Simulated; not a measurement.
# Optical response of MoSe2, part 2 of 2

Aim: the dielectric function of MoSe2, and the optical constants that follow from it. The cell comes from an older database entry, whose edges can differ from later determinations, mostly by under a per cent.

DFT, PBE, plane-wave PAW, default files, scalar-relativistic, independent-particle optical response without local fields.

So far. Step 2 (Ground state and bands): There is a gap, 0.86 eV on the path, so no carriers' term is needed. The cell is left with a pressure of 8.0 GPa and forces up to 1.10 eV/Å, as it stands unrelaxed at this level.

The database entry behind the starting cell has ideal inner coordinates that were not refined, so it need not match the best structure at ambient conditions.

### Step 3. Spectrum

With the density converged, the vertical transitions are summed over the zone.

This step: DFT, PBE, plane-wave PAW, default files, scalar-relativistic, independent-particle optical response without local fields.

File input.yaml:

```yaml
crystal:
  lattice:
    - [3.288, 0.0, 0.0]
    - [-1.644, 2.8474915276, 0.0]
    - [0.0, 0.0, 12.9]
  atoms:
    - { symbol: Mo, position: [0.6666666667, 0.3333333333, 0.75] }
    - { symbol: Mo, position: [0.3333333333, 0.6666666667, 0.25] }
    - { symbol: Se, position: [0.6666666667, 0.3333333333, 0.375] }
    - { symbol: Se, position: [0.3333333333, 0.6666666667, 0.875] }
    - { symbol: Se, position: [0.6666666667, 0.3333333333, 0.125] }
    - { symbol: Se, position: [0.3333333333, 0.6666666667, 0.625] }
kpoints:
  mp_grid: { grid: [8, 8, 2] }
scf:
  occupations: { method: fixed }
hamiltonian:
  xc: pbe
  pseudopotentials: { kind: paw }
output:
  optics:
    e_range: [0, 20]
    de: 0.05
    sigma: 0.1
    nscf_kmesh: { grid: [9, 9, 2] }
    bands: { spectra_wanted_up_to: 20 }
```

Launch:

```sh
dft run input.yaml --threads 4 --pin off --max-ram 8192MiB --backend cpu --events-out ev --progress --plain --runs-dir out
```

Numbers of over 12 decimals in the logs are rounded to 6 here.

Log:

```text
[...]
Crystal: 6 atoms, lattice volume = 120.777 Å³
Basis set: ecut = 420 eV, 2395 PW (Γ)
Bands: 56, of which v1, the nominal top of the filled ones, is band 46 counted from 1 (45 counted from 0)
Symmetry: 24 space group operations
[...]
k-points: 20 of 128
[...]
SCF iter   1: F=—  HF=-31792.205844 eV  |F-HF|=—  |Δ(HF+E_count)|=         —  Δρ=4.89e-3  dr2=7.81e-3  ethr=1.77e-3  ⟨swp⟩=4.9  Hψ=3430  notcnv=0  defer=141
[...]
SCF iter  10: F=-31792.218890 eV  HF=-31792.218890 eV  |F-HF|=3.64e-11  |Δ(HF+E_count)|=  5.28e-10  Δρ=8.59e-8  dr2=7.88e-12  ethr=1.00e-12  ⟨swp⟩=9.0  Hψ=4542  notcnv=0
SCF 1 converged in 10 iterations: F = -31792.218890 eV  dr2 = 7.88e-12
[...]
NSCF: frozen V_eff on 24 k-points
[...]
output.optics: what the bands over the 112 summed would add to eps1, eps2 and the energy-loss function is held between a lower and an upper bound (7 Lanczos steps). eps1, eps2 and their loss function (loss_summed_bands) are given on every row as the summed bands alone make them. Along an axis, on a row where the two bounds hold the loss function to about 1 % of the greater of itself and 0.5 % of |1/eps|, its cell (loss_completed) is given, with the completed eps1 and eps2 that it is formed of (a cell that is left empty reads nan in the table and null in the record). The two bounds hold it so along every axis on all 401 rows up to 20.000 eV. [rest of the remark cut]
SCF converged after 10 iterations
Free energy (F): -31792.218890 eV
[...]
Internal energy: -31792.218890 eV  (E = F + TS)
E sigma→0 (E₀):  -31792.218890 eV
Fermi energy:    12.587282 eV
[...]
--- Band table (eV; the first three rows and the last of 20) ---
  k-point 0: bands = [... 42 lower, 10.7573, 11.5061, 11.7090, 12.5873, 14.9952, 14.9952, 15.0459, 15.0459, ... 6 higher]
  k-point 1: bands = [... 42 lower, 10.7380, 10.7380, 12.3914, 12.3914, 15.0125, 15.0125, 15.0125, 15.0125, ... 6 higher]
  k-point 2: bands = [... 42 lower, 10.8328, 11.5119, 11.8761, 12.1941, 14.5586, 14.5703, 14.7270, 14.9055, ... 6 higher]
  k-point 19: bands = [... 42 lower, 10.0851, 10.0851, 11.8884, 11.8884, 13.6443, 13.6443, 14.8655, 14.8655, ... 6 higher]
```

Wall time 96 s (4 threads of Arm Neoverse V2, shared host); peak memory 1.7 GiB.

Numbers from this step:

```
electronic dielectric constant ε∞, mean over x, y and z (by symmetry where fewer were run)                                                          : 15.03
absorption onset, first axis (α over 10⁴ cm⁻¹, or the direct gap if that lies higher)                                                               : 1.377 eV
main peak of Im epsilon, first axis                                                                                                                 : 2.772 eV
photocurrent from vertical transitions in a film 500 nm thick on a perfect mirror (two passes), AM1.5G, no front reflection, all carriers collected : 33.69 mA/cm²
least direct gap on the mesh                                                                                                                        : 1.377 eV
bands summed                                                                                                                                        : 112
spectra valid up to                                                                                                                                 : 30.32 eV
program's estimate of the k-sum error in Im epsilon                                                                                                 : 0.06 %
electrons in the f-sum                                                                                                                              : 47.69
```

The Im ε has structure finer than the step of the table below, so its rows give means over 1 eV, whole bins alone (the curve runs from 0 to 20 eV). Peaks (eV: height): E ∥ x or y 2.8: 29.5, 4.2: 20.2, 9.9: 6.32; E ∥ z 2.4: 8.32, 4.8: 24.9, 5.5: 19.8, 8.8: 10.1.

Im ε against photon energy; means over each step:

| photon energy (eV) | E ∥ x or y | E ∥ z |
| --- | --- | --- |
| 1 | 0.553 | 2.2e-4 |
| 2 | 13.1 | 2.34 |
| 3 | 22.9 | 5.58 |
| 4 | 16.1 | 6.96 |
| 5 | 11.8 | 19.6 |
| 6 | 7.89 | 9.81 |
| 7 | 4.08 | 6.53 |
| 8 | 2.23 | 6.75 |
| 9 | 3.76 | 8.38 |
| 10 | 5.50 | 5.84 |
| 11 | 4.46 | 4.38 |
| 12 | 2.89 | 2.48 |
| 13 | 2.37 | 1.90 |
| 14 | 2.05 | 2.34 |
| 15 | 1.57 | 1.66 |
| 16 | 1.12 | 0.891 |
| 17 | 0.903 | 0.616 |
| 18 | 0.594 | 0.415 |
| 19 | 0.464 | 0.389 |

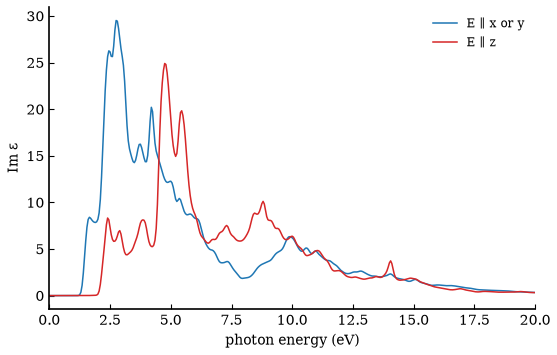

Im ε against photon energy.

Re ε against photon energy:

| photon energy (eV) | E ∥ x or y | E ∥ z |
| --- | --- | --- |
| 0 | 17.3 | 10.5 |
| 2 | 25.9 | 15.0 |
| 4 | 4.16 | 11.2 |
| 6 | -3.33 | -3.26 |
| 8 | -0.395 | 2.01 |
| 10 | -0.282 | -2.46 |
| 12 | -2.03 | -2.63 |
| 14 | -1.11 | -0.861 |
| 16 | -0.962 | -1.47 |
| 18 | -0.626 | -0.631 |
| 20 | -0.220 | -0.227 |

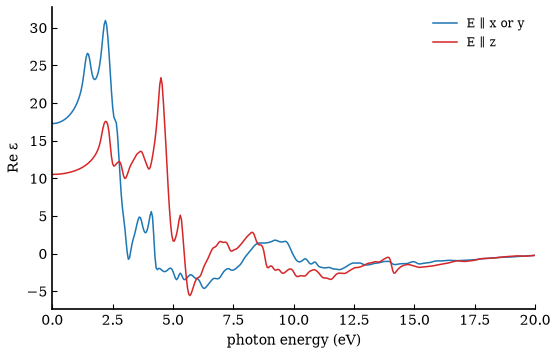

Re ε, plotted against photon energy.

The reflectivity at normal incidence has structure finer than the step of the table below, so its rows give means over 1 eV, whole bins alone (the curve runs from 0 to 20 eV). Peaks (eV: height): E ∥ x or y 2.9: 55.9, 4.3: 54.0, 6.3: 55.0, 11.9: 45.5, 15.7: 46.2, 17.6: 48.6; E ∥ z 4.8: 53.2, 5.7: 57.3, 10.4: 48.4, 11.6: 56.7, 14.2: 54.6, 16.4: 61.1, 17.6: 62.9.

The reflectivity at normal incidence by photon energy; means over each step:

| photon energy (eV) | E ∥ x or y (%) | E ∥ z (%) |
| --- | --- | --- |
| 1 | 40.9 | 29.1 |
| 2 | 48.4 | 34.9 |
| 3 | 52.7 | 33.0 |
| 4 | 48.0 | 36.9 |
| 5 | 50.2 | 50.2 |
| 6 | 51.0 | 48.7 |
| 7 | 48.0 | 32.3 |
| 8 | 27.9 | 31.4 |
| 9 | 20.3 | 42.8 |
| 10 | 32.7 | 46.0 |
| 11 | 38.9 | 47.4 |
| 12 | 42.3 | 53.4 |
| 13 | 38.5 | 42.4 |
| 14 | 38.0 | 40.1 |
| 15 | 42.1 | 48.1 |
| 16 | 42.9 | 59.2 |
| 17 | 44.6 | 57.3 |
| 18 | 46.2 | 56.0 |
| 19 | 43.6 | 45.0 |

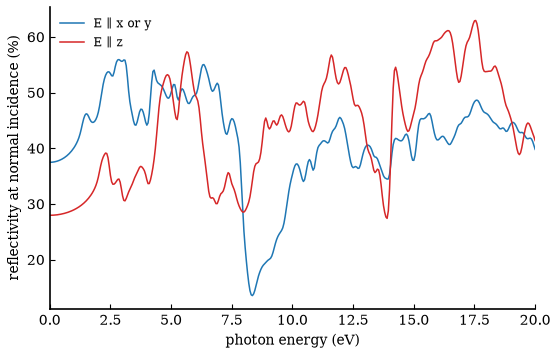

Reflectivity at normal incidence, plotted against photon energy.

Table of refractive index n and extinction k by photon energy:

| photon energy (eV) | n, E ∥ x or y | k, E ∥ x or y | n, E ∥ z | k, E ∥ z |
| --- | --- | --- | --- | --- |
| 0 | 4.16 | 0 | 3.24 | 0 |
| 2 | 5.15 | 0.794 | 3.88 | 0.0204 |
| 4 | 3.09 | 2.32 | 3.50 | 1.03 |
| 6 | 1.67 | 2.48 | 1.73 | 2.50 |
| 8 | 0.869 | 1.07 | 2.05 | 1.47 |
| 10 | 1.72 | 1.80 | 1.48 | 2.15 |
| 12 | 0.825 | 1.65 | 0.734 | 1.78 |
| 14 | 0.850 | 1.35 | 1.17 | 1.50 |
| 16 | 0.516 | 1.11 | 0.344 | 1.26 |
| 18 | 0.342 | 0.862 | 0.267 | 0.838 |
| 20 | 0.302 | 0.558 | 0.289 | 0.557 |

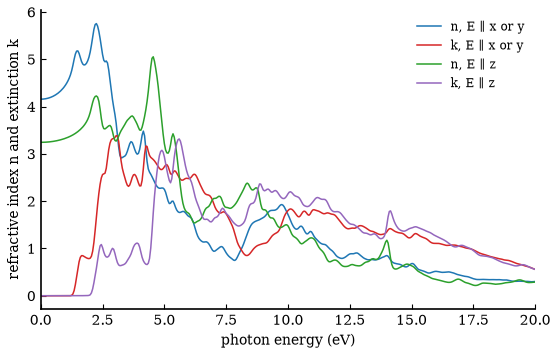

Refractive index n and extinction k, plotted against photon energy.

The loss function −Im 1/ε at q → 0 has structure finer than the step of the table below, so its rows give means over 1 eV, whole bins alone (the curve runs from 0 to 20 eV). Peaks (eV: height): E ∥ x or y 8.1: 0.525.

The loss function −Im 1/ε at q → 0 by energy loss; means over each step:

| energy loss (eV) | E ∥ x or y | E ∥ z |
| --- | --- | --- |
| 1 | 7.9e-4 | 0 |
| 2 | 0.0140 | 0.00840 |
| 3 | 0.0429 | 0.0336 |
| 4 | 0.0595 | 0.0286 |
| 5 | 0.0813 | 0.0451 |
| 6 | 0.103 | 0.106 |
| 7 | 0.172 | 0.150 |
| 8 | 0.383 | 0.141 |
| 9 | 0.231 | 0.115 |
| 10 | 0.176 | 0.142 |
| 11 | 0.200 | 0.163 |
| 12 | 0.254 | 0.194 |
| 13 | 0.319 | 0.334 |
| 14 | 0.358 | 0.312 |
| 15 | 0.389 | 0.301 |
| 16 | 0.498 | 0.301 |
| 17 | 0.565 | 0.449 |
| 18 | 0.801 | 0.728 |
| 19 | 1.19 | 1.37 |

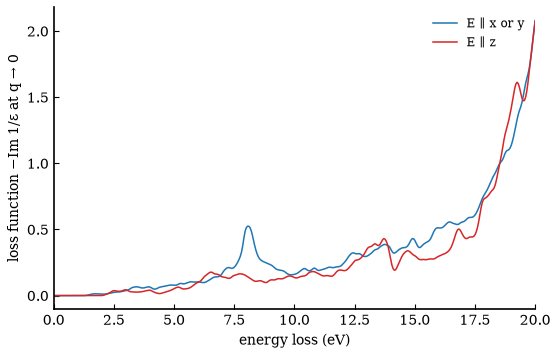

Loss function −Im 1/ε at q → 0, plotted against energy loss.

At chosen wavelengths:

| wavelength (nm) | n xy | k xy | R (%) xy | 1/α xy | n z | k z | R (%) z | 1/α z |
| --- | --- | --- | --- | --- | --- | --- | --- | --- |
| 1064 | 4.62 | 0.001 | 41.5 | 164 µm | 3.37 | 0.000 | 29.4 | over 1 mm |
| 633 | 5.06 | 0.787 | 45.8 | 64 nm | 3.81 | 0.010 | 34.1 | 5.1 µm |
| 532 | 5.63 | 2.072 | 53.4 | 20 nm | 4.15 | 0.856 | 39.1 | 49 nm |
| 405 | 3.60 | 3.383 | 55.8 | 9.5 nm | 3.28 | 0.770 | 30.6 | 42 nm |
| 365 | 2.95 | 2.504 | 46.1 | 12 nm | 3.62 | 0.671 | 33.5 | 43 nm |
| 248 | 2.25 | 2.726 | 50.0 | 7.2 nm | 3.22 | 2.941 | 51.3 | 6.7 nm |
| 193 | 1.20 | 2.380 | 54.4 | 6.5 nm | 1.60 | 1.830 | 36.7 | 8.4 nm |

Rows near the edge hang on the gap, which this functional as a rule makes too small, and phonon-assisted absorption is left out.

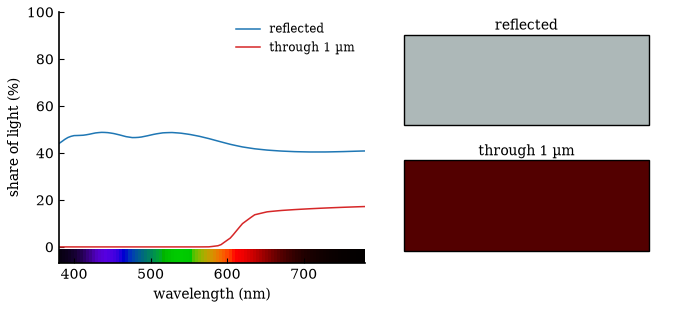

Light reflected and through 1 µm across the visible range, with the colour that it makes of daylight (sRGB).

In reflection the computed colour is light grey: x = 0.304, y = 0.329, luminous reflectivity 47 %.

Through 1 µm of it, D65 light comes out red, dark (x = 0.693, y = 0.307; 1 % transmitted). A larger true gap would move the edge to shorter wavelengths and change the colour.

The f-sum over the summed bands holds 47.7 of the cell's 92 electrons outside the frozen cores, 64 of which lie in bands more than 12 eV below the Fermi level, whose transitions come at higher energies. Up to 20 eV the strength has a mean oscillator energy of 5.0 eV, well above the main peak, so higher transitions carry much of it.

### Step 4. Results

```json
{
 "gap on the path": "0.857 eV",
 "least direct gap on the path": "1.38 eV",
 "electronic dielectric constant ε∞, mean over x, y and z (by symmetry where fewer were run) (independent particles)": "15.0",
 "absorption onset, first axis (α over 10⁴ cm⁻¹, or the direct gap if that lies higher)": "1.38 eV",
 "main peak of Im epsilon, first axis": "2.77 eV",
 "photocurrent from vertical transitions in a film 500 nm thick on a perfect mirror (two passes), AM1.5G, no front reflection, all carriers collected": "33.7 mA/cm²"
}
```

In words: At this level (PBE, independent particles) MoSe2 has a mean ε∞ = 15.0 and n = 4.33 at 1550 nm (E ∥ x); absorption sets in near 1.4 eV, and Im ε peaks at 2.8 eV (E ∥ x). The gap is indirect (0.86 eV), so absorption without phonons can begin only at the direct gap of 1.38 eV. Lines 0.1 eV wide carry a tail of absorption under the direct gap, past the threshold already at 1.33 eV. Absorption passes 10⁴ cm⁻¹ from the direct gap on, 1.38 eV, in the infrared, so it absorbs across the visible. Distinct maxima of Im ε, read by a parabola through the highest points, lie at 2.77 eV (30), 3.73 eV (16), 4.21 eV (20) and 9.90 eV (6.3) for E ∥ x or y. The f-sum over the summed bands holds 47.7 of the cell's 92 electrons outside the frozen cores, 64 of which lie in bands more than 12 eV below the Fermi level, whose transitions come at higher energies. Up to 20 eV the strength has a mean oscillator energy of 5.0 eV, well above the main peak, so higher transitions carry much of it. In reflection the computed colour is light grey: x = 0.304, y = 0.329, luminous reflectivity 47 %. Through 1 µm of it, D65 light comes out red, dark (x = 0.693, y = 0.307; 1 % transmitted). A larger true gap would move the edge to shorter wavelengths and change the colour. Excitons and phonon-assisted transitions are missing, and so are local fields; PBE gaps are as a rule too small, which pulls the onset down and ε∞ up. In the base run ε includes the program's bounded estimate of what the bands above those summed add.

[Logs are printed without paths, hosts, clocks, repeated set-up lines and the standing remarks that a program may print on its own settings, such as how far it seeks lower states.]

[Hosts, paths, dates, database ids (printed as entryN), source tags and the programs' standing remarks are cut or masked in the printed files.]
